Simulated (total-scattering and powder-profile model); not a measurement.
# Distances between atoms in EuS: the function G(r)

EuS, cubic, space group Fm3̄m (No. 225); a = 5.957 Å. The reduced pair distribution function G(r) below was computed from this structure for neutrons, with data up to Q = 40 Å⁻¹.

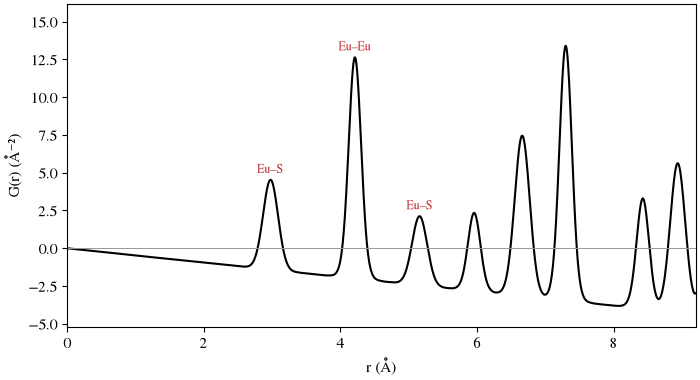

The first peak, at 2.98 Å, comes from Eu–S pairs: in the structure Eu has six S neighbours at 2.98 Å. Next come Eu–Eu pairs at 4.21 Å and S–S pairs at 4.21 Å. Below the first distance there are no pairs, so G(r) falls along −4πρ₀r, here with ρ₀ = 0.038 atoms/Å³.

| pair | distance (Å) | neighbours per first atom |
| --- | --- | --- |
| Eu–S | 2.98 | 6 |
| Eu–Eu | 4.21 | 12 |
| S–S | 4.21 | 12 |
| Eu–S | 5.16 | 8 |
| Eu–Eu | 5.96 | 6 |
| S–S | 5.96 | 6 |
